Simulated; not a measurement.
# Two runs on MnCuO₂

System: MnCuO₂ (8 atoms in the cell).
Method of the first run: DFT PBE+U, scalar-relativistic, plane waves, PAW, Ueff = 3.9 eV on Mn d; Ueff = 4 eV on Cu d, spin-polarised.

The structure derives from a Materials Project entry. Text and figures count atoms from 1; the logs count them from 0 in places.

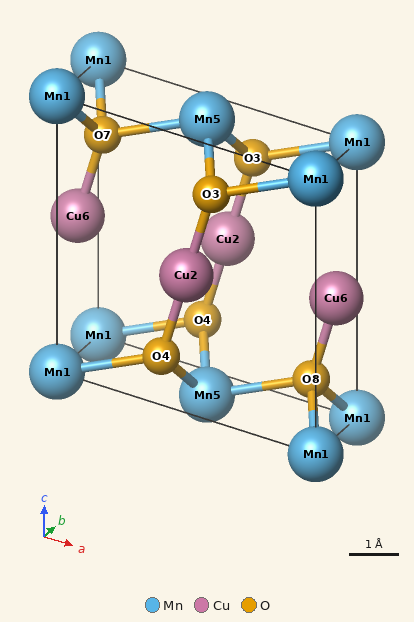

Fig. 1: The structure as given in the input (ball-and-stick view of the cell of the calculation, seen slightly off an axis; atoms are numbered from 1 in the order of the input).

## Input file, the first run
```yaml
crystal:
  lattice:
    - [5.7598229604, 0.0, 0.0503964133]
    - [0.0, 2.9497318969, 0.0]
    - [-1.4118248176, 0.0, 5.7589855276]
  atoms:
    - { symbol: Mn, position: [0.0, 0.0, 0.0], spin: 5.0 }
    - { symbol: Cu, position: [0.5, 0.0, 0.5], spin: 1.0 }
    - { symbol: O, position: [0.5970527406, 0.0, 0.8227016473] }
    - { symbol: O, position: [0.4029472594, 0.0, 0.1772983527] }
    - { symbol: Mn, position: [0.5, 0.5, 0.0], spin: 5.0 }
    - { symbol: Cu, position: [1.0, 0.5, 0.5], spin: 1.0 }
    - { symbol: O, position: [1.0970527406, 0.5, 0.8227016473] }
    - { symbol: O, position: [0.9029472594, 0.5, 0.1772983527] }
basis:
  ecutwfc: 420
  ecutrho_ratio: 4
kpoints:
  mp_grid: { grid: [3, 5, 3] }
hamiltonian:
  xc: pbe
  hubbard:
    sites:
      - { species: Mn, l: d, u_eff: 3.9 }
      - { species: Cu, l: d, u_eff: 4.0 }
  pseudopotentials: { kind: paw, frozen_core: stored }
scf:
  occupations: { method: gaussian, width: 0.05 }
output:
  forces: true
  stress: true
  eigenvalues: true
  populations: true
  hubbard: { sites: [{ species: Mn, l: d }, { species: Cu, l: d }] }
magnetization:
  spin_polarized: true
```

Command:
```bash
dft run input.yaml --threads 2 --pin off --max-ram 5120MiB --backend cpu --events-out ev --progress --plain --runs-dir out
```

Hardware: 2 threads of Intel Xeon (Sapphire Rapids), 32 GiB of memory available, shared host.

## Output, shortened to warnings, some set-up lines, iterations and results (the first run)
```
Basis set: ecut = 420 eV, 1881 PW (Γ), exchange–correlation on 80×40×80 points (8 copies of the dense FFT grid, shifted against one another)
Symmetry: 8 space group operations
k-points: 15 of 45
Initial density: superposition of atomic densities (chi_scale 0.1, normalization cell, long waves kept (reshape's long-wave potential 0.22 eV rms))
[...]
SCF iter   1: F=—  HF=-23312.547960 eV  |F-HF|=—  |Δ(HF+E_count)|=         —  Δρ=1.06e-1 (↑8.20e-2 ↓1.06e-1)  dr2=1.30e1  dr2_m=4.64e0  M=8.149 μB ∫|m|=9.225 μB  β_m=0.30  …
SCF iter   2: F=—  HF=-23311.523805 eV  |F-HF|=—  |Δ(HF+E_count)|=    1.02e0  Δρ=6.35e-2 (↑5.72e-2 ↓6.35e-2)  dr2=1.54e0  dr2_m=2.85e0  M=8.000 μB ∫|m|=9.247 μB  β_m=0.30  …
SCF iter   3: F=—  HF=-23312.066421 eV  |F-HF|=—  |Δ(HF+E_count)|=   5.43e-1  Δρ=4.68e-2 (↑4.68e-2 ↓4.17e-2)  dr2=3.23e-1  dr2_m=1.62e0  M=8.000 μB ∫|m|=9.099 μB  β_m=0.30  …
SCF iter   4: F=—  HF=-23312.558751 eV  |F-HF|=—  |Δ(HF+E_count)|=   4.92e-1  Δρ=3.37e-2 (↑3.37e-2 ↓2.88e-2)  dr2=4.37e-2  dr2_m=8.68e-1  M=8.000 μB ∫|m|=9.000 μB  β_m=0.30  …
SCF iter   5: F=—  HF=-23312.794889 eV  |F-HF|=—  |Δ(HF+E_count)|=   2.36e-1  Δρ=2.56e-2 (↑2.56e-2 ↓2.09e-2)  dr2=2.86e-2  dr2_m=4.83e-1  M=8.000 μB ∫|m|=8.920 μB  β_m=0.30  …
[... 7 lines ...]
SCF iter  13: F=—  HF=-23313.124289 eV  |F-HF|=—  |Δ(HF+E_count)|=   7.68e-5  Δρ=6.73e-5 (↑6.73e-5 ↓2.95e-5)  dr2=2.98e-6  dr2_m=1.43e-6  M=8.000 μB ∫|m|=8.580 μB  β_m=0.56  …
SCF iter  14: F=—  HF=-23313.124290 eV  |F-HF|=—  |Δ(HF+E_count)|=   7.07e-7  Δρ=3.67e-5 (↑3.67e-5 ↓2.09e-5)  dr2=4.89e-7  dr2_m=5.50e-7  M=8.000 μB ∫|m|=8.580 μB  β_m=0.78  …
SCF iter  15: F=—  HF=-23313.124291 eV  |F-HF|=—  |Δ(HF+E_count)|=   1.29e-6  Δρ=2.63e-5 (↑2.63e-5 ↓9.38e-6)  dr2=8.32e-7  dr2_m=7.46e-8  M=8.000 μB ∫|m|=8.578 μB  β_m=0.89  …
SCF iter  16: F=-23313.124291 eV  HF=-23313.124291 eV  |F-HF|=1.20e-9  |Δ(HF+E_count)|=   8.80e-8  Δρ=3.30e-6 (↑1.02e-6 ↓3.30e-6)  dr2=8.46e-9  dr2_m=2.25e-9  M=8.000 μB …
SCF 1 converged in 16 iterations: F = -23313.124291 eV  dr2 = 8.46e-9
SCF converged after 16 iterations
Magnetization: 8.0000 μB (50.0000 up, 42.0000 down)
Absolute magnetization: 8.5959 μB (∫|ρ↑−ρ↓|, with the PAW one-centre terms)
Spin contamination: 0.2113 ħ² per cell (⟨S²⟩ above its minimum at these occupations)
Per-site moments (μB) at R_I (Å): [(3.46564474222475, 0.8107305491770884), (-0.019351958488873066, 0.7698043788415535), (-0.031689309623897835, 0.7698043788415535), (-0.03168930962389784, 0.7698043788415535), (3.465644742224749, 0.8107305491770884), (-0.019351958488872948, 0.7698043788415535), …
Free energy (F): -23313.124291 eV
Harris-Foulkes:  -23313.124291 eV  (|F-HF|=1.20e-9)
Internal energy: -23313.124291 eV  (E = F + TS)
E sigma→0 (E₀):  -23313.124291 eV
Fermi energy:    9.873248 eV
--- Per-component energies (eV) ---
  E_band       = -1622.142223
  E_kinetic    = 1889.658622
  E_local      = -15671.731788  (includes V_loc(G=0)·N_el)
  E_nonlocal   = 1483.203720
  E_hartree    = 6642.076418
  E_xc         = -691.933073
  E_vxc        = -885.668793  (∫ρ·V_xc dr)
  E_hubbard    = 3.830184  (on-site DFT+U / exact-exchange correction)
  E_vhub       = -50.936994  (the Hubbard potential's part of the band-sum identity)
  E_paw        = -6574.869766  (= ΣΔE_a)
  E_vpaw       = -1670.837742  (= ΣTr[D̂ρ^β])
  E_aug_tail   = 0.010252  (compensation charges beyond the density's cutoff)
  E_ewald      = -10393.368860
  E_smearing   = -0.000000  (= −TS)
  E_closure    = -0.000000  (closes the sum)
  Σ components = -23313.124291   (vs F -23313.124291, Δ=0.00e0)
--- Forces (eV/Å), atoms counted from 1 ---
  atom   1  Mn     0.00000000     0.00000000     0.00000000
  atom   2  Cu    -0.00000000     0.00000000     0.00000000
  atom   3  O     -0.00840577    -0.00000000     0.00133043
  atom   4  O      0.00840577    -0.00000000    -0.00133043
  atom   5  Mn     0.00000000     0.00000000     0.00000000
  atom   6  Cu    -0.00000000     0.00000000     0.00000000
  atom   7  O     -0.00840577    -0.00000000     0.00133043
  atom   8  O      0.00840577    -0.00000000    -0.00133043
  max |Σ_I F_I| component: 3.47e-18 eV/Å
--- Stress (GPa, compression-positive) ---
       -0.042627       0.000000       0.037526
        0.000000      -0.095252       0.000000
        0.037522       0.000000      -0.097256
  P = ⅓ Tr σ = -0.0784 GPa (-0.784 kbar)
Occupation matrices written to [file]
--- Löwdin populations: 8 sites ---
  site symbol       q [e]    m [muB]
     0     Mn     13.5616     4.0007
     1     Cu     18.4477     0.0019
     2      O      6.9034    -0.0168
     3      O      6.9034    -0.0168
     4     Mn     13.5616     4.0007
     5     Cu     18.4477     0.0019
[...]
```

For the second run the input was changed thus:
```diff
-    - { symbol: Mn, position: [0.5, 0.5, 0.0], spin: 5.0 }
-    - { symbol: Cu, position: [1.0, 0.5, 0.5], spin: 1.0 }
+    - { symbol: Mn, position: [0.5, 0.5, 0.0], spin: -5.0 }
+    - { symbol: Cu, position: [1.0, 0.5, 0.5], spin: -1.0 }
```

Predict how the results change.

With the same functional and potentials, the second run lies 2.0 meV per atom higher. The gap on the mesh goes from 0.59 to 1.20 eV. The net moment of the cell goes from 8.00 to 0.00 μB. The pressure goes from −0.08 to −0.46 GPa. The largest force goes from 0.009 to 0.089 eV/Å. The number of SCF iterations is the same.

## Output, shortened to warnings, some set-up lines, iterations and results (the second run)
```
Basis set: ecut = 420 eV, 1881 PW (Γ), exchange–correlation on 80×40×80 points (8 copies of the dense FFT grid, shifted against one another)
Symmetry: 4 space group operations
k-points: 15 of 45
Initial density: superposition of atomic densities (chi_scale 0.1, normalization cell, long waves kept (reshape's long-wave potential 0.22 eV rms))
[...]
SCF iter   1: F=—  HF=-23312.723834 eV  |F-HF|=—  |Δ(HF+E_count)|=         —  Δρ=8.66e-2 (↑8.66e-2 ↓8.66e-2)  dr2=1.37e1  dr2_m=3.17e0  M=0.000 μB ∫|m|=9.478 μB  β_m=0.30  …
SCF iter   2: F=—  HF=-23311.547966 eV  |F-HF|=—  |Δ(HF+E_count)|=    1.18e0  Δρ=5.40e-2 (↑5.40e-2 ↓5.40e-2)  dr2=1.67e0  dr2_m=2.17e0  M=0.000 μB ∫|m|=9.516 μB  β_m=0.30  …
SCF iter   3: F=—  HF=-23312.023023 eV  |F-HF|=—  |Δ(HF+E_count)|=   4.75e-1  Δρ=4.20e-2 (↑4.20e-2 ↓4.20e-2)  dr2=3.16e-1  dr2_m=1.44e0  M=0.000 μB ∫|m|=9.341 μB  β_m=0.30  …
SCF iter   4: F=—  HF=-23312.496284 eV  |F-HF|=—  |Δ(HF+E_count)|=   4.73e-1  Δρ=3.14e-2 (↑3.14e-2 ↓3.14e-2)  dr2=5.43e-2  dr2_m=8.64e-1  M=0.000 μB ∫|m|=9.210 μB  β_m=0.30  …
SCF iter   5: F=—  HF=-23312.752791 eV  |F-HF|=—  |Δ(HF+E_count)|=   2.57e-1  Δρ=2.40e-2 (↑2.40e-2 ↓2.40e-2)  dr2=4.03e-2  dr2_m=5.09e-1  M=0.000 μB ∫|m|=9.105 μB  β_m=0.30  …
[... 7 lines ...]
SCF iter  13: F=—  HF=-23313.108675 eV  |F-HF|=—  |Δ(HF+E_count)|=   1.76e-5  Δρ=1.02e-4 (↑1.02e-4 ↓1.02e-4)  dr2=7.32e-6  dr2_m=7.04e-6  M=0.000 μB ∫|m|=8.516 μB  β_m=0.70  …
SCF iter  14: F=—  HF=-23313.108680 eV  |F-HF|=—  |Δ(HF+E_count)|=   4.88e-6  Δρ=3.93e-5 (↑3.93e-5 ↓3.93e-5)  dr2=1.44e-6  dr2_m=9.68e-7  M=0.000 μB ∫|m|=8.513 μB  β_m=0.85  …
SCF iter  15: F=—  HF=-23313.108681 eV  |F-HF|=—  |Δ(HF+E_count)|=   9.07e-7  Δρ=1.40e-5 (↑1.40e-5 ↓1.40e-5)  dr2=5.33e-7  dr2_m=1.72e-8  M=0.000 μB ∫|m|=8.511 μB  β_m=0.81  …
SCF iter  16: F=-23313.108680 eV  HF=-23313.108680 eV  |F-HF|=2.41e-9  |Δ(HF+E_count)|=   8.95e-8  Δρ=2.15e-6 (↑2.15e-6 ↓2.15e-6)  dr2=8.04e-9  dr2_m=1.21e-9  M=0.000 μB …
SCF 1 converged in 16 iterations: F = -23313.108680 eV  dr2 = 8.04e-9
SCF converged after 16 iterations
Magnetization: 0.0000 μB (46.0000 up, 46.0000 down)
Absolute magnetization: 8.5159 μB (∫|ρ↑−ρ↓|, with the PAW one-centre terms)
Spin contamination: 4.1741 ħ² per cell (⟨S²⟩ above its minimum at these occupations)
Per-site moments (μB) at R_I (Å): [(3.440252134126875, 0.8107305491770884), (0.020695639570536023, 0.7698043788415535), (0.08859314977540493, 0.7698043788415535), (0.08859314977540496, 0.7698043788415535), (-3.440252134126875, 0.8107305491770884), (-0.020695639570536023, 0.7698043788415535), …
Free energy (F): -23313.108680 eV
Harris-Foulkes:  -23313.108680 eV  (|F-HF|=2.41e-9)
Internal energy: -23313.108680 eV  (E = F + TS)
E sigma→0 (E₀):  -23313.108680 eV
Fermi energy:    9.689740 eV
--- Per-component energies (eV) ---
  E_band       = -1622.335117
  E_kinetic    = 1889.583457
  E_local      = -15671.402640  (includes V_loc(G=0)·N_el)
  E_nonlocal   = 1483.081960
  E_hartree    = 6641.841740
  E_xc         = -691.869958
  E_vxc        = -885.581586  (∫ρ·V_xc dr)
  E_hubbard    = 3.861832  (on-site DFT+U / exact-exchange correction)
  E_vhub       = -50.879944  (the Hubbard potential's part of the band-sum identity)
  E_paw        = -6574.846470  (= ΣΔE_a)
  E_vpaw       = -1670.836028  (= ΣTr[D̂ρ^β])
  E_aug_tail   = 0.010259  (compensation charges beyond the density's cutoff)
  E_ewald      = -10393.368860
  E_smearing   = -0.000000  (= −TS)
  E_closure    = -0.000000  (closes the sum)
  Σ components = -23313.108680   (vs F -23313.108680, Δ=0.00e0)
--- Forces (eV/Å), atoms counted from 1 ---
  atom   1  Mn     0.00000000     0.00000000     0.00000000
  atom   2  Cu     0.00000000     0.00000000     0.00000000
  atom   3  O     -0.08640989     0.00000000     0.02029378
  atom   4  O      0.08640989     0.00000000    -0.02029378
  atom   5  Mn     0.00000000     0.00000000     0.00000000
  atom   6  Cu     0.00000000     0.00000000     0.00000000
  atom   7  O     -0.08640989     0.00000000     0.02029378
  atom   8  O      0.08640989     0.00000000    -0.02029378
  max |Σ_I F_I| component: 1.39e-17 eV/Å
--- Stress (GPa, compression-positive) ---
       -0.044994       0.000000       0.535288
        0.000000      -1.155139       0.000000
        0.535283       0.000000      -0.190951
  P = ⅓ Tr σ = -0.4637 GPa (-4.637 kbar)
Occupation matrices written to [file]
--- Löwdin populations: 8 sites ---
  site symbol       q [e]    m [muB]
     0     Mn     13.5644     3.9634
     1     Cu     18.4462     0.0091
     2      O      6.9031     0.0936
     3      O      6.9031     0.0936
     4     Mn     13.5644    -3.9634
     5     Cu     18.4462    -0.0091
[...]
```

## The two runs side by side

```csv
quantity,the first run,the second run
outcome,converged,converged
free energy per atom (eV),−2914.1405,−2914.1386
gap on the mesh (eV),0.59,1.20
net moment of the cell (μB),8.00,0.00
absolute moment of the cell (μB),8.60,8.52
pressure (GPa),−0.08,−0.46
largest force (eV/Å),0.009,0.089
SCF iterations,16,16
irreducible k-points,15,15
plane waves at Γ,1881,1881
wall time (shared host),9.5 s,7.1 s
```
